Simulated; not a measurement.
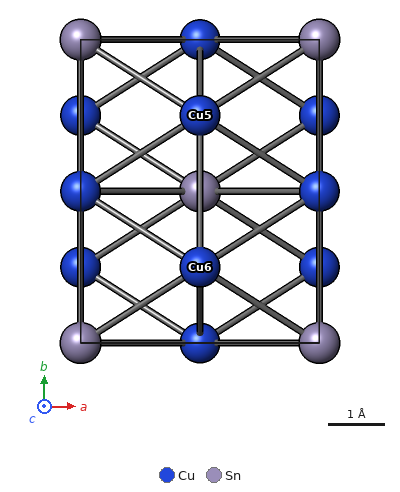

Fig. 1: The structure as given in the input (ball-and-stick view of the cell of the calculation, along the c axis; atoms are numbered from 1 in the order of the input). Near neighbours in the crystal (not all of them lie inside the picture): Cu has 8 Cu at 2.68 to 2.75 Å and 4 Sn at 2.68 to 2.75 Å; Sn has 12 Cu at 2.68 to 2.75 Å.

**Single-point calculation, with input and output: Cu$_{3}$Sn**

System: Cu$_{3}$Sn (Pmmn, 8 atoms in the cell).
Method: DFT PBE, scalar-relativistic, plane waves, PAW, no spin polarisation.

The structure derives from an entry of the Crystallography Open Database. It belongs to a series of runs on one base structure; here: input fault: a cutoff far under the potentials' need. Figures and captions count atoms from 1; the log counts them from 0 in places.

### Input
```yaml
crystal:
  lattice:
    - [4.32, 0.0, 0.0]
    - [0.0, 5.49, 0.0]
    - [0.0, 0.0, 4.74]
  atoms:
    - { symbol: Cu, position: [0.5, 0.0, 0.333] }
    - { symbol: Cu, position: [0.0, 0.5, 0.667] }
    - { symbol: Cu, position: [0.0, 0.25, 0.167] }
    - { symbol: Cu, position: [0.0, 0.75, 0.167] }
    - { symbol: Cu, position: [0.5, 0.75, 0.833] }
    - { symbol: Cu, position: [0.5, 0.25, 0.833] }
    - { symbol: Sn, position: [0.0, 0.0, 0.667] }
    - { symbol: Sn, position: [0.5, 0.5, 0.333] }
basis:
  ecutwfc: 130
kpoints:
  mp_grid: { grid: [8, 8, 8] }
hamiltonian:
  xc: pbe
scf:
  occupations: { method: gaussian, width: 0.1 }
  max_iter: 52
output:
  forces: true
  stress: true
  eigenvalues: true
```

Hardware: 2 threads of Intel Xeon @ 2.50GHz (Skylake/Cascade Lake), 189 GiB of memory available, shared host.

Launched with:
```bash
dft run input.yaml --threads 2 --pin off --max-ram 5120MiB --backend cpu --events-out ev --progress --plain --runs-dir out
```

### Log
```
Warning: basis.ecutwfc = 130 eV is below the records' recommended 420 eV, and the density's cutoff is lower with it unless basis.ecutrho_ratio is high enough to keep the records' density cutoff: compare with a run at a higher cutoff
Engine: dft, x86_64-unknown-linux-gnu
Pseudopotentials: kind: paw
Pseudopotential: Cu, paw, valence charge 19, recommended cutoff 420 eV (normal), Cu.paw
Pseudopotential: Sn, paw, valence charge 14, recommended cutoff 420 eV (normal), Sn.paw
Functional definition: PBE
  parameter kappa = 0.804
  parameter beta = 0.06672455060314922
  exchange = pbe_x(kappa = kappa, mu = beta*pi^2/3)
  correlation = pbe_c(beta = beta)
Crystal: 8 atoms, lattice volume = 112.418 Å³
Basis set: ecut = 130 eV, 367 PW (Γ), exchange–correlation on 36×48×36 points (8 copies of the dense FFT grid, shifted against one another)
Bands: 86, of which v1, the nominal top of the filled ones, is band 71 counted from 1 (70 counted from 0)
Symmetry: 8 space group operations
Space group: Pmmn (ITA 59), of the structure as read, at distance tolerance 4.8e-5 Å
k-points: 125 of 512
Non-local potential: Cu, projectors of the file, l = 0: 3, l = 1: 2, l = 2: 3, l = 3: 1
Non-local potential: Sn, projectors of the file, l = 0: 2, l = 1: 2, l = 2: 2, l = 3: 2
PAW form: soft (Blöchl's): semilocal exchange-correlation on the pseudo side does not see the compensation charge
PAW one-centre angular grid: Cu, 590 points (default); XC on 64 Gauss nodes
PAW one-centre angular grid: Sn, 590 points (default); XC on 64 Gauss nodes
Initial density: superposition of atomic densities (neutral atoms: chi_scale 0, normalization atom), corrected by the library's trained network
Initial wavefunctions: pseudopotential atomic-orbital guess
Functional: x = pbe(κ = 0.804, μ = 0.2195149727645171), c = pbe(β = 0.06672455060314922)
SCF iter   1: F=—  HF=-50955.339927 eV  |F-HF|=—  |Δ(HF+E_count)|=         —  Δρ=1.18e0  dr2=7.43e2  ethr=1.77e-3  ⟨swp⟩=5.1  Hψ=37272  notcnv=0  defer=136
preconditioner: auto → LDOS  [metal: Δε(μ)=0.011 eV  Ē_g=12.217 eV  σ=0.100 eV  W_gap=0.06  n_scr=38 (ndim 8)  ℏωp=34.0 eV  f_vac=0.104  D(μ)=6.40/eV (n_scr^D=64)  β→1.0]
SCF iter   2: F=—  HF=-50689.020708 eV  |F-HF|=—  |Δ(HF+E_count)|=    2.66e2  Δρ=6.80e-1  dr2=3.04e2  ethr=1.77e-3  ⟨swp⟩=7.1  Hψ=37382  notcnv=0  defer=945
SCF iter   3: F=—  HF=-50530.832087 eV  |F-HF|=—  |Δ(HF+E_count)|=    1.58e2  Δρ=2.23e-1  dr2=3.50e1  ethr=1.77e-3  ⟨swp⟩=4.7  Hψ=25666  notcnv=0  defer=953
SCF iter   4: F=—  HF=-50513.902346 eV  |F-HF|=—  |Δ(HF+E_count)|=    1.69e1  Δρ=5.51e-2  dr2=2.75e0  ethr=1.77e-3  ⟨swp⟩=2.8  Hψ=22406  notcnv=0  defer=1062
SCF iter   5: F=—  HF=-50513.035397 eV  |F-HF|=—  |Δ(HF+E_count)|=   8.67e-1  Δρ=1.44e-2  dr2=4.66e-1  ethr=1.77e-3  ⟨swp⟩=2.3  Hψ=19189  notcnv=0  defer=1059
SCF iter   6: F=—  HF=-50512.872801 eV  |F-HF|=—  |Δ(HF+E_count)|=   1.63e-1  Δρ=4.14e-3  dr2=1.18e-2  ethr=3.28e-4  ⟨swp⟩=2.6  Hψ=16894  notcnv=0  defer=1074
SCF iter   7: F=—  HF=-50512.868882 eV  |F-HF|=—  |Δ(HF+E_count)|=   3.92e-3  Δρ=6.86e-4  dr2=4.30e-4  ethr=8.31e-6  ⟨swp⟩=2.0  Hψ=16052  notcnv=0  defer=1073
SCF iter   8: F=—  HF=-50512.868923 eV  |F-HF|=—  |Δ(HF+E_count)|=   4.09e-5  Δρ=1.71e-4  dr2=3.30e-5  ethr=3.03e-7  ⟨swp⟩=2.0  Hψ=15623  notcnv=0  defer=1073
SCF iter   9: F=—  HF=-50512.865103 eV  |F-HF|=—  |Δ(HF+E_count)|=   3.82e-3  Δρ=6.30e-5  dr2=3.16e-6  ethr=2.32e-8  ⟨swp⟩=2.1  Hψ=19335  notcnv=0  defer=1073
SCF iter  10: F=—  HF=-50512.865105 eV  |F-HF|=—  |Δ(HF+E_count)|=   1.36e-6  Δρ=1.75e-5  dr2=2.84e-7  ethr=2.22e-9  ⟨swp⟩=2.0  Hψ=10634  notcnv=0  defer=1073
SCF iter  11: F=-50512.865105 eV  HF=-50512.865105 eV  |F-HF|=2.76e-10  |Δ(HF+E_count)|=   1.25e-7  Δρ=2.03e-6  dr2=3.32e-9  ethr=7.04e-11  ⟨swp⟩=9.0  Hψ=41850  notcnv=0
SCF 1 converged in 11 iterations: F = -50512.865105 eV  dr2 = 3.32e-9
  greatest PAW one-centre occupation: 1.268 electrons in one spin orbital (limit 2), on the Sn atom at site 7 (counted from 0), in its partial waves of l = 2
```

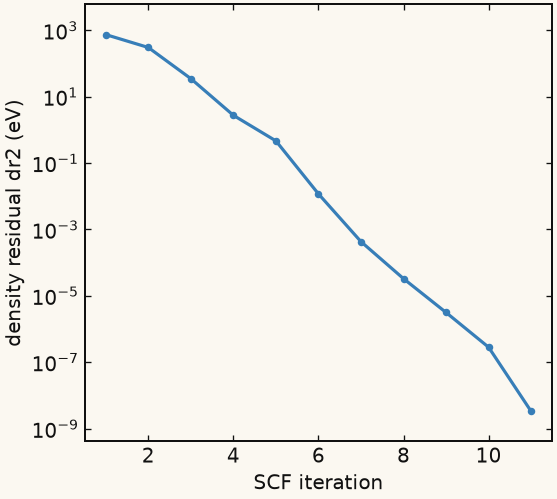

Fig. 2: Convergence of the self-consistent field: density residual dr2 against the SCF iteration. The residual falls at every step.

```
SCF converged after 11 iterations
Free energy (F): -50512.865105 eV
Harris-Foulkes:  -50512.865105 eV  (|F-HF|=2.76e-10)
Internal energy: -50512.852208 eV  (E = F + TS)
E sigma→0 (E₀):  -50512.858656 eV
Entropy (-TS):   -0.012897 eV (-1.612 meV/atom)
Fermi energy:    16.460539 eV
--- Per-component energies (eV) ---
  E_band       = -4009.023422
  E_kinetic    = 3375.797590
  E_local      = -25218.382871  (includes V_loc(G=0)·N_el)
  E_nonlocal   = 2922.139985
  E_hartree    = 10619.003977
  E_xc         = -1476.497883
  E_vxc        = -1107.722430  (∫ρ·V_xc dr)
  E_paw        = -18847.639232  (= ΣΔE_a)
  E_vpaw       = -5207.320314  (= ΣTr[D̂ρ^β])
  E_aug_tail   = -11.542621  (compensation charges beyond the density's cutoff)
  E_ewald      = -21875.731153
  E_smearing   = -0.012897  (= −TS)
  E_closure    = -0.000000  (closes the sum)
  Σ components = -50512.865105   (vs F -50512.865105, Δ=0.00e0)
--- Forces (eV/Å), atoms counted from 1 ---
  atom   1  Cu     0.00000000     0.00000000    -0.14798720
  atom   2  Cu     0.00000000     0.00000000     0.14798720
  atom   3  Cu     0.00000000     0.22476386    -0.42436516
  atom   4  Cu     0.00000000    -0.22476386    -0.42436516
  atom   5  Cu     0.00000000     0.22476386     0.42436516
  atom   6  Cu     0.00000000    -0.22476386     0.42436516
  atom   7  Sn     0.00000000     0.00000000     0.35972565
  atom   8  Sn     0.00000000     0.00000000    -0.35972565
  max |Σ_I F_I| component: 1.11e-16 eV/Å
--- Stress (GPa, compression-positive) ---
      153.534940       0.000000       0.000000
        0.000000     178.820863       0.000000
        0.000000       0.000000     160.653653
  P = ⅓ Tr σ = 164.3365 GPa (1643.365 kbar)
--- Band table (eV; the first three rows and the last of 125) ---
  k-point 0: bands = ["-121.3368", "-115.7877", "-115.5015", "-115.1794", "-114.9258", "-114.8456", "-76.9538", "-76.8676", "-76.6526", "-73.9109", "-73.7901", "-72.4139", "-71.1623", "-71.0877", "-70.8495", "-70.3291", "-70.1771", "-69.9508", "-68.8364", "-68.5827", "-68.1831", "-67.8167", "-67.4844", "-65.0562", "-10.1132", "-9.6467", "-9.5082", "-9.0398", "-8.9820", "-8.8957", "-8.8361", "-6.9364", "-6.7055", "-5.8383", "-3.7107", "-3.3755", "-3.2601", "-3.2165", "-3.1149", "-2.1913", "-1.6385", "-1.3765", "-1.3743", "-1.1964", "-1.0916", "-0.8962", "-0.4543", "-0.1568", "0.0446", "0.5261", "1.4103", "2.2506", "2.9388", "3.3206", "3.7765", "3.7873", "4.1728", "4.5937", "5.4065", "5.5365", "5.9547", "6.4779", "6.6908", "8.0408", "8.3054", "11.0928", "11.9888", "13.6148", "14.3363", "15.1470", "17.0144", "17.2526", "18.4301", "18.6730", "19.2795", "21.4771", "21.9396", "22.0289", "22.3096", "23.6732", "24.0966", "24.5513", "24.9754", "26.8492", "27.1275", "27.5884"]
  k-point 1: bands = ["-121.5528", "-116.9880", "-116.0816", "-115.9774", "-115.2651", "-114.9872", "-77.0271", "-76.9671", "-76.8833", "-74.0125", "-73.7167", "-72.3803", "-72.3265", "-71.7476", "-71.7127", "-71.1399", "-71.1123", "-71.0199", "-70.4143", "-70.1366", "-68.9639", "-68.4828", "-67.8263", "-65.3085", "-10.1312", "-9.8192", "-9.7901", "-9.4031", "-9.1925", "-8.8409", "-8.6964", "-7.5780", "-6.6497", "-6.3697", "-4.0394", "-3.6964", "-3.5704", "-3.4365", "-3.0776", "-2.1828", "-1.6150", "-1.5251", "-1.4656", "-1.4468", "-1.1440", "-0.9331", "-0.7632", "-0.1696", "-0.0502", "0.2290", "0.5389", "1.1996", "1.3361", "2.0608", "2.8094", "3.0080", "3.1459", "3.7519", "3.8243", "4.6902", "5.5886", "6.1566", "6.1770", "6.5139", "8.2651", "8.7133", "12.0801", "12.5288", "15.2392", "16.0577", "16.4078", "17.6265", "17.6459", "18.4605", "19.8332", "21.0775", "21.2695", "22.1580", "22.4034", "22.5589", "22.8575", "25.5163", "25.9667", "26.4196", "26.7776", "27.0213"]
  k-point 2: bands = ["-121.7735", "-117.2198", "-116.5912", "-116.4921", "-115.7182", "-115.5116", "-77.9264", "-77.2933", "-76.7945", "-74.6091", "-74.0168", "-73.6718", "-72.7116", "-72.4861", "-72.1688", "-72.0821", "-71.7750", "-71.5614", "-71.3873", "-70.9947", "-69.4378", "-69.1652", "-68.3574", "-66.5045", "-10.4145", "-10.2839", "-10.1806", "-9.8688", "-9.3690", "-9.2397", "-8.7335", "-8.2187", "-7.7583", "-6.1135", "-4.3797", "-3.9857", "-3.8023", "-3.5799", "-3.4721", "-3.1020", "-2.8817", "-2.0252", "-1.5837", "-1.4617", "-1.4503", "-1.3803", "-0.6716", "-0.0996", "0.1700", "0.1967", "0.8020", "0.9155", "0.9969", "1.6311", "2.2038", "2.5778", "2.7070", "3.1648", "3.2040", "3.2986", "4.1607", "4.6831", "4.9314", "6.2826", "6.9477", "8.0255", "11.7679", "12.3226", "14.8687", "15.4729", "16.5151", "17.1691", "18.1175", "18.7527", "20.0828", "20.8183", "21.0829", "21.4365", "22.6366", "23.2725", "24.2138", "25.0988", "25.3999", "26.0376", "26.3529", "27.2389"]
  k-point 124: bands = ["-116.8739", "-116.8739", "-116.8663", "-116.8663", "-116.8580", "-116.8580", "-75.0283", "-75.0283", "-74.9099", "-74.9099", "-74.5555", "-74.5555", "-74.0663", "-74.0663", "-73.9803", "-73.9803", "-71.3326", "-71.3326", "-69.5217", "-69.5217", "-69.0791", "-69.0791", "-67.5142", "-67.5142", "-9.6971", "-9.6971", "-9.0121", "-9.0121", "-8.7333", "-8.7333", "-7.9395", "-7.9395", "-7.7111", "-7.7111", "-3.4632", "-3.4632", "-2.7980", "-2.7980", "-2.7104", "-2.7104", "-2.4566", "-2.4566", "-1.9243", "-1.9243", "-0.8711", "-0.8711", "-0.6988", "-0.6988", "0.0820", "0.0820", "0.1921", "0.1921", "1.4524", "1.4524", "1.9744", "1.9744", "2.9891", "2.9891", "3.4187", "3.4187", "3.6617", "3.6617", "4.4568", "4.4568", "7.8827", "7.8827", "12.3154", "12.3154", "12.8414", "12.8414", "13.4386", "13.4386", "21.1737", "21.1737", "23.0660", "23.0660", "23.5034", "23.5034", "24.2391", "24.2391", "25.5281", "25.5281", "26.9388", "26.9388", "27.4380", "27.4380"]
```

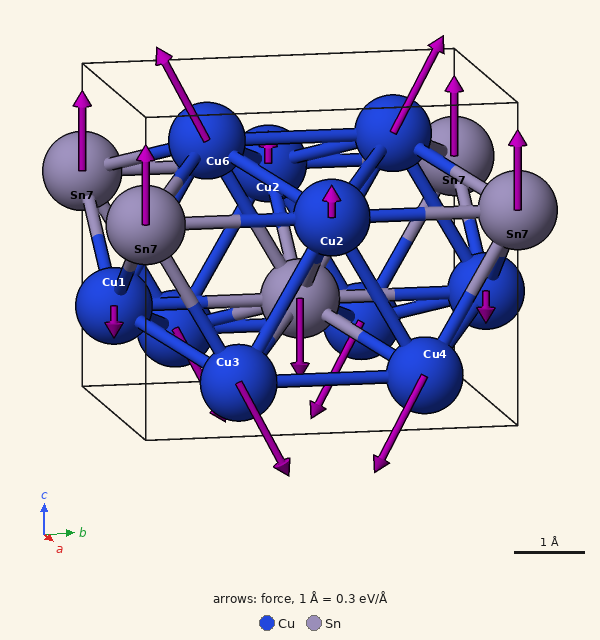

Fig. 3: Forces on the atoms as pink arrows (ball-and-stick view of the cell of the calculation, seen slightly off an axis; atoms are numbered from 1 in the order of the input). The largest act on Cu3, Cu4, Cu5, Cu6 (0.48 eV/Å); Sn7, Sn8 (0.36 eV/Å); Cu1, Cu2 (0.15 eV/Å). The geometry is not a stationary point of this energy.

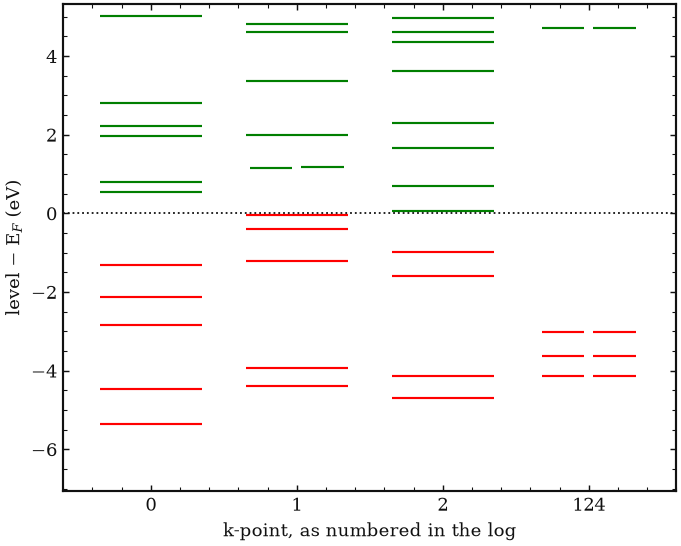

Fig. 4: Kohn–Sham levels near the Fermi level (dotted) at the few k-points that the log prints; levels within 0.02 eV of each other stand side by side. The system is metallic on the full mesh.

### Results in brief

| quantity | value |
| --- | --- |
| outcome | converged |
| space group (tolerance 0.01 Å) | Pmmn (59) |
| electrons treated | 142 |
| free energy | −50512.8651 eV |
| Fermi energy | 16.461 eV |
| gap on the k-point mesh | none (metallic) |
| pressure | 164.34 GPa |
| largest force (length of the vector) | 0.480 eV/Å |
| wall time | 25 s (CPU time 48 s) |
| peak memory | 0.55 GiB |

### Notes

Warnings of the run: the cutoff is below the recommended one.
